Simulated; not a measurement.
# LaNiBN: single-point calculation

The run: single-point calculation of LaNiBN (8 atoms in the cell). Method and program: DFT, r2SCAN, plane waves, PAW, no spin polarisation.

The structure derives from an entry of the Crystallography Open Database. Figures and captions count atoms from 1; the log counts them from 0 in places.

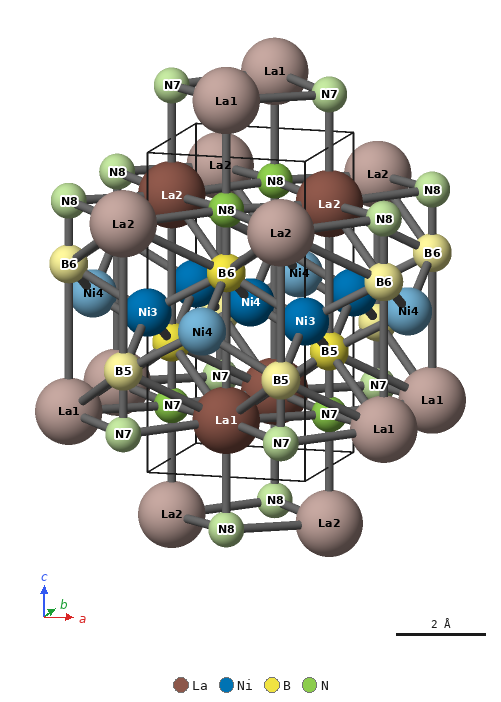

Figure 1. The structure as given in the input (ball-and-stick view of the cell of the calculation, seen slightly off an axis; neighbours outside the cell are drawn fainter; atoms are numbered from 1 in the order of the input). An atom can appear more than once, as a periodic image.

Input
```yaml
crystal:
  lattice:
    - [3.7134608928, 0.0, 0.0]
    - [0.0, 3.7134608928, 0.0]
    - [0.0, 0.0, 7.3303545028]
  atoms:
    - { symbol: La, position: [0.5, 0.0, 0.1769844684] }
    - { symbol: La, position: [0.0, 0.5, 0.8230155316] }
    - { symbol: Ni, position: [0.0, 0.0, 0.5] }
    - { symbol: Ni, position: [0.5, 0.5, 0.5] }
    - { symbol: B, position: [0.0, 0.5, 0.3618929054] }
    - { symbol: B, position: [0.5, 0.0, 0.6381070946] }
    - { symbol: "N", position: [0.0, 0.5, 0.1644698925] }
    - { symbol: "N", position: [0.5, 0.0, 0.8355301075] }
kpoints:
  mp_grid: { grid: [8, 8, 4] }
hamiltonian:
  xc: r2scan
scf:
  occupations: { method: gaussian, width: 0.05 }
output:
  forces: true
  eigenvalues: true
  stress: true
```

Run on 8 threads of Arm Neoverse V2, 24 GiB of memory available, shared host.

Run as:
```bash
dft run input.yaml --threads 8 --pin off --max-ram 14336MiB --backend cpu --events-out ev --progress --plain --runs-dir out
```

Output
```
Engine: dft, aarch64-unknown-linux-gnu
Pseudopotentials: kind: paw
Pseudopotential: La, paw, valence charge 11, recommended cutoff 500 eV (meta_gga), La.paw
Pseudopotential: Ni, paw, valence charge 18, recommended cutoff 500 eV (meta_gga), Ni.paw
Pseudopotential: B, paw, valence charge 3, recommended cutoff 500 eV (meta_gga), B.paw
Pseudopotential: N, paw, valence charge 5, recommended cutoff 500 eV (meta_gga), N.paw
Functional definition: r2SCAN
  parameter k0 = 0.174
  parameter k1 = 0.065
  parameter a1 = 4.9479
  exchange = r2scan_x(k0 = k0, k1 = k1, a1 = a1)
  correlation = r2scan_c
Crystal: 8 atoms, lattice volume = 101.084 Å³
Basis set: ecut = 500 eV, 2579 PW (Γ), exchange–correlation on 120×120×216 points (64 copies of the dense FFT grid, shifted against one another)
Bands: 45, of which v1, the nominal top of the filled ones, is band 37 counted from 1 (36 counted from 0)
Symmetry: 16 space group operations
Space group: P4/nmm (ITA 129), of the structure as read, at distance tolerance 4.7e-5 Å
k-points: 45 of 256
Non-local potential: La, projectors of the file, l = 0: 3, l = 1: 2, l = 2: 2, l = 3: 3
Non-local potential: Ni, projectors of the file, l = 0: 3, l = 1: 2, l = 2: 3, l = 3: 1
Non-local potential: B, projectors of the file, l = 0: 2, l = 1: 2, l = 2: 1
Non-local potential: N, projectors of the file, l = 0: 2, l = 1: 2, l = 2: 1
PAW form: soft (Blöchl's): semilocal exchange-correlation on the pseudo side does not see the compensation charge
PAW frozen core: La, regenerated for the run's functional (the file was generated under x = pbe(κ = 0.804, μ = 0.2195149727645171), c = pbe(β = 0.06672455060314922))
PAW frozen core: Ni, regenerated for the run's functional (the file was generated under x = pbe(κ = 0.804, μ = 0.2195149727645171), c = pbe(β = 0.06672455060314922))
PAW frozen core: B, regenerated for the run's functional (the file was generated under x = pbe(κ = 0.804, μ = 0.2195149727645171), c = pbe(β = 0.06672455060314922))
PAW frozen core: N, regenerated for the run's functional (the file was generated under x = pbe(κ = 0.804, μ = 0.2195149727645171), c = pbe(β = 0.06672455060314922))
PAW one-centre angular grid: La, 974 points (default); XC on 160 Gauss nodes
PAW one-centre angular grid: Ni, 590 points (default); XC on 160 Gauss nodes
PAW one-centre angular grid: B, 302 points (default); XC on 160 Gauss nodes
PAW one-centre angular grid: N, 302 points (default); XC on 160 Gauss nodes
Initial density: superposition of atomic densities (neutral atoms: chi_scale 0, normalization atom), corrected by the library's trained network
Initial wavefunctions: pseudopotential atomic-orbital guess
Functional: x = r2scan, c = r2scan; τ floored in thin density (d = 2e-4 eV/Å³)
SCF iter   1: F=—  HF=-25310.752830 eV  |F-HF|=—  |Δ(HF+E_count)|=         —  Δρ=4.60e-2  dr2=2.04e0  dr2_τ=5.06e-1  ethr=1.77e-3  ⟨swp⟩=6.7  Hψ=8285  notcnv=0  defer=8
preconditioner: auto → Kerker (q_TF=auto, 2.590 Å⁻¹)  [metal: Δε(μ)=0.031 eV  Ē_g=9.945 eV  σ=0.050 eV  W_gap=0.34  n_scr=38 (ndim 8)  ℏωp=27.1 eV  f_vac=0.000  D(μ)=3.43/eV (n_scr^D=28)]
SCF iter   2: F=—  HF=-25311.339496 eV  |F-HF|=—  |Δ(HF+E_count)|=   5.87e-1  Δρ=7.68e-2  dr2=4.31e0  dr2_τ=2.81e-2  ethr=1.77e-3  ⟨swp⟩=4.6  Hψ=4601  notcnv=0  defer=134  recentre
preconditioner: auto → Resta (q_TF=auto, 2.590 Å⁻¹)  ε∞=8.9  [insulator: Δε(μ)=0.072 eV  Ē_g=9.660 eV  σ=0.050 eV  W_gap=0.53  n_scr=38 (ndim 8)  ℏωp=27.1 eV  f_vac=0.000  D(μ)=1.86/eV (n_scr^D=8)  ε∞_Penn≈8.9]
SCF iter   3: F=—  HF=-25310.977569 eV  |F-HF|=—  |Δ(HF+E_count)|=   3.62e-1  Δρ=1.49e-2  dr2=2.45e-1  dr2_τ=1.23e-3  ethr=1.77e-3  ⟨swp⟩=3.4  Hψ=3285  notcnv=0  defer=124
SCF iter   4: F=—  HF=-25310.954134 eV  |F-HF|=—  |Δ(HF+E_count)|=   2.34e-2  Δρ=6.74e-3  dr2=3.09e-2  dr2_τ=4.51e-4  ethr=3.32e-4  ⟨swp⟩=3.8  Hψ=3423  notcnv=0  defer=128
SCF iter   5: F=—  HF=-25310.953400 eV  |F-HF|=—  |Δ(HF+E_count)|=   7.34e-4  Δρ=1.50e-3  dr2=2.71e-3  dr2_τ=3.03e-4  ethr=4.17e-5  ⟨swp⟩=2.7  Hψ=3117  notcnv=0  defer=128
SCF iter   6: F=—  HF=-25310.953546 eV  |F-HF|=—  |Δ(HF+E_count)|=   1.47e-4  Δρ=1.25e-3  dr2=1.57e-3  dr2_τ=1.50e-5  ethr=3.66e-6  ⟨swp⟩=2.4  Hψ=3284  notcnv=0  defer=128
SCF iter   7: F=—  HF=-25310.953553 eV  |F-HF|=—  |Δ(HF+E_count)|=   6.45e-6  Δρ=6.72e-4  dr2=3.59e-4  dr2_τ=2.67e-6  ethr=2.12e-6  ⟨swp⟩=2.0  Hψ=2431  notcnv=0  defer=128
SCF iter   8: F=—  HF=-25310.953554 eV  |F-HF|=—  |Δ(HF+E_count)|=   1.35e-6  Δρ=4.23e-4  dr2=1.41e-4  dr2_τ=7.14e-7  ethr=4.86e-7  ⟨swp⟩=1.0  Hψ=1897  notcnv=0  defer=128
SCF iter   9: F=—  HF=-25310.953544 eV  |F-HF|=—  |Δ(HF+E_count)|=   1.06e-5  Δρ=4.40e-5  dr2=3.10e-6  dr2_τ=7.14e-8  ethr=1.90e-7  ⟨swp⟩=2.1  Hψ=2405  notcnv=0  defer=128
SCF iter  10: F=—  HF=-25310.953544 eV  |F-HF|=—  |Δ(HF+E_count)|=   7.32e-8  Δρ=1.37e-5  dr2=2.35e-7  dr2_τ=6.13e-9  ethr=4.19e-9  ⟨swp⟩=2.0  Hψ=3180  notcnv=0  defer=128
SCF iter  11: F=-25310.953543 eV  HF=-25310.953544 eV  |F-HF|=3.71e-8  |Δ(HF+E_count)|=   4.99e-9  Δρ=7.17e-6  dr2=3.59e-8  dr2_τ=3.40e-10  ethr=1.35e-10  ⟨swp⟩=14.1  Hψ=10850  notcnv=0
SCF 1 converged in 11 iterations: F = -25310.953543 eV  dr2 = 3.59e-8
  greatest PAW one-centre occupation: 1.001 electrons in one spin orbital (limit 2), on the Ni atom at site 3 (counted from 0), in its partial waves of l = 1
```

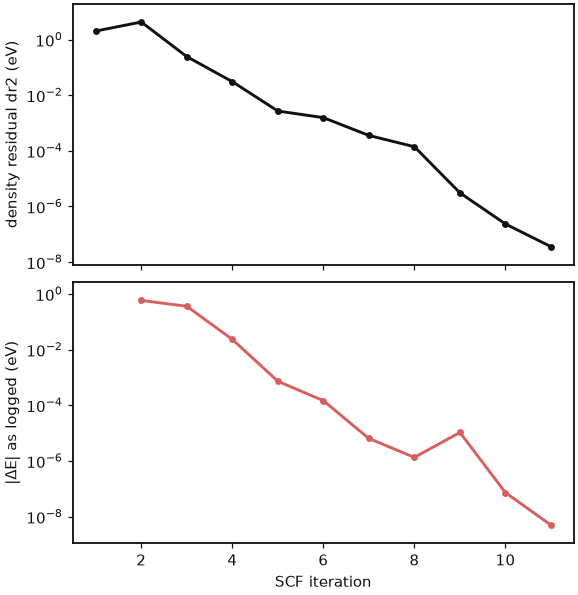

Figure 2. Convergence of the self-consistent field: density residual dr2 and size of the energy change against the SCF iteration. The residual comes down, with one marked jump up, by a factor of about 2, at step 2.

```
SCF converged after 11 iterations
Free energy (F): -25310.953543 eV
Harris-Foulkes:  -25310.953544 eV  (|F-HF|=3.71e-8)
Internal energy: -25310.949619 eV  (E = F + TS)
E sigma→0 (E₀):  -25310.951581 eV
Entropy (-TS):   -0.003925 eV (-0.491 meV/atom)
Fermi energy:    15.230130 eV
--- Per-component energies (eV) ---
  E_band       = -641.188830
  E_kinetic    = 1320.339199
  E_local      = -11789.400113  (includes V_loc(G=0)·N_el)
  E_nonlocal   = 1582.130883
  E_hartree    = 5153.811291
  E_xc         = -609.816680
  E_vxc        = -815.092630  (∫ρ·V_xc dr)
  E_paw        = -14583.246444  (= ΣΔE_a)
  E_vpaw       = -1294.793812  (= ΣTr[D̂ρ^β])
  E_aug_tail   = 0.000513  (compensation charges beyond the density's cutoff)
  E_vtau       = 48.029896  (kinetic-family band-sum trace: ∫τ·v_τ [+ j·A + Jᵃ·Aᵃ] dr)
  E_ewald      = -6384.209140
  E_core_change = -0.559126  (= ΣΔE_core)
  E_smearing   = -0.003925  (= −TS)
  E_closure    = 0.000000  (closes the sum)
  Σ components = -25310.953543   (vs F -25310.953543, Δ=0.00e0)
--- Forces (eV/Å), atoms counted from 1 ---
  atom   1  La    -0.00000000     0.00000000     0.02242832
  atom   2  La     0.00000000     0.00000000    -0.02242832
  atom   3  Ni     0.00000000     0.00000000     0.00000000
  atom   4  Ni    -0.00000000     0.00000000    -0.00000000
  atom   5  B     -0.00000000     0.00000000    -0.05616951
  atom   6  B      0.00000000     0.00000000     0.05616951
  atom   7  N     -0.00000000     0.00000000     0.12840834
  atom   8  N      0.00000000     0.00000000    -0.12840834
  max |Σ_I F_I| component: 0.00e0 eV/Å
--- Stress (GPa, compression-positive) ---
        4.469587       0.000000       0.000000
        0.000000       4.469587      -0.000000
        0.000000      -0.000000       3.717516
  P = ⅓ Tr σ = 4.2189 GPa (42.189 kbar)
--- Band table (eV; the first three rows and the last of 45) ---
  k-point 0: bands = ["-92.1169", "-92.1053", "-51.1061", "-51.1061", "-51.0433", "-51.0433", "-50.9643", "-50.9509", "-18.2020", "-17.9949", "-2.5146", "-2.3474", "-1.4232", "-1.4232", "-1.3572", "-1.0744", "-1.0744", "-0.3892", "6.0234", "7.7540", "9.7875", "9.8237", "10.6180", "10.6180", "11.2769", "11.2769", "11.5920", "12.4406", "12.6833", "12.6833", "12.6990", "13.4091", "13.4091", "13.6320", "14.1527", "14.1527", "14.3063", "14.8551", "15.3060", "15.7151", "17.7085", "18.2146", "18.2539", "18.2539", "18.2961"]
  k-point 1: bands = ["-92.1169", "-92.1053", "-51.1062", "-51.1062", "-51.0433", "-51.0433", "-50.9644", "-50.9509", "-18.2002", "-17.9968", "-2.5117", "-2.3965", "-1.4237", "-1.4237", "-1.2747", "-1.0739", "-1.0739", "-0.3882", "5.6466", "8.0666", "9.5522", "10.3556", "10.6813", "10.6813", "11.1828", "11.1828", "11.5921", "12.5020", "12.5930", "12.5930", "12.8058", "13.3856", "13.3856", "13.6318", "14.3063", "14.3956", "14.4834", "14.4834", "15.1594", "15.7923", "17.6458", "17.9721", "17.9721", "18.2090", "18.2904"]
  k-point 2: bands = ["-92.1169", "-92.1053", "-51.1061", "-51.1061", "-51.0433", "-51.0433", "-50.9643", "-50.9509", "-18.1985", "-17.9987", "-2.4861", "-2.4646", "-1.4241", "-1.4241", "-1.1915", "-1.0734", "-1.0734", "-0.3912", "5.3690", "8.1654", "9.7313", "10.6116", "10.7859", "10.7859", "11.0440", "11.0440", "11.5922", "12.5390", "12.5390", "12.5738", "13.0270", "13.3519", "13.3519", "13.6313", "14.1194", "14.3063", "14.4756", "14.8442", "14.8442", "16.0998", "17.5687", "17.5956", "17.5956", "18.2024", "18.2853"]
  k-point 44: bands = ["-92.1111", "-92.1111", "-51.1137", "-51.1137", "-51.0373", "-51.0373", "-50.9576", "-50.9576", "-17.9031", "-17.9031", "-2.3525", "-2.3525", "-2.3330", "-2.3330", "-1.8657", "-1.8657", "-0.7877", "-0.7877", "7.7713", "7.7713", "9.3727", "9.3727", "11.1278", "11.1278", "11.5095", "11.5095", "12.1709", "12.1709", "12.5833", "12.5833", "12.9769", "12.9769", "13.2578", "13.2578", "13.3891", "13.3891", "13.4569", "13.4569", "15.1673", "15.1673", "18.0071", "18.0071", "18.2498", "18.2498", "18.3727"]
```

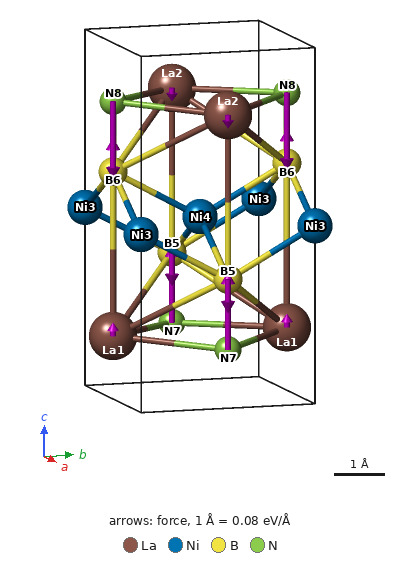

Figure 3. Forces on the atoms as pink arrows (ball-and-stick view of the cell of the calculation, seen slightly off an axis; atoms are numbered from 1 in the order of the input). The largest act on N7, N8 (0.13 eV/Å); B5, B6 (0.06 eV/Å). The geometry is not a stationary point of this energy.

Key numbers

| quantity | value |
| --- | --- |
| outcome | converged |
| space group (tolerance 0.01 Å) | P4/nmm (129) |
| electrons treated | 74 |
| free energy | −25310.9535 eV |
| Fermi energy | 15.230 eV |
| gap on the k-point mesh | none (metallic) |
| pressure | 4.22 GPa |
| largest force (length of the vector) | 0.128 eV/Å |
| wall time | 4.8 s (CPU time 35 s) |
| peak memory | 0.93 GiB |

Remarks

Settings chosen away from the usual ones: hamiltonian.xc set to r2scan (from pbesol); basis.ecutwfc removed. The run has no spin polarisation, so a magnetic state may lie lower.
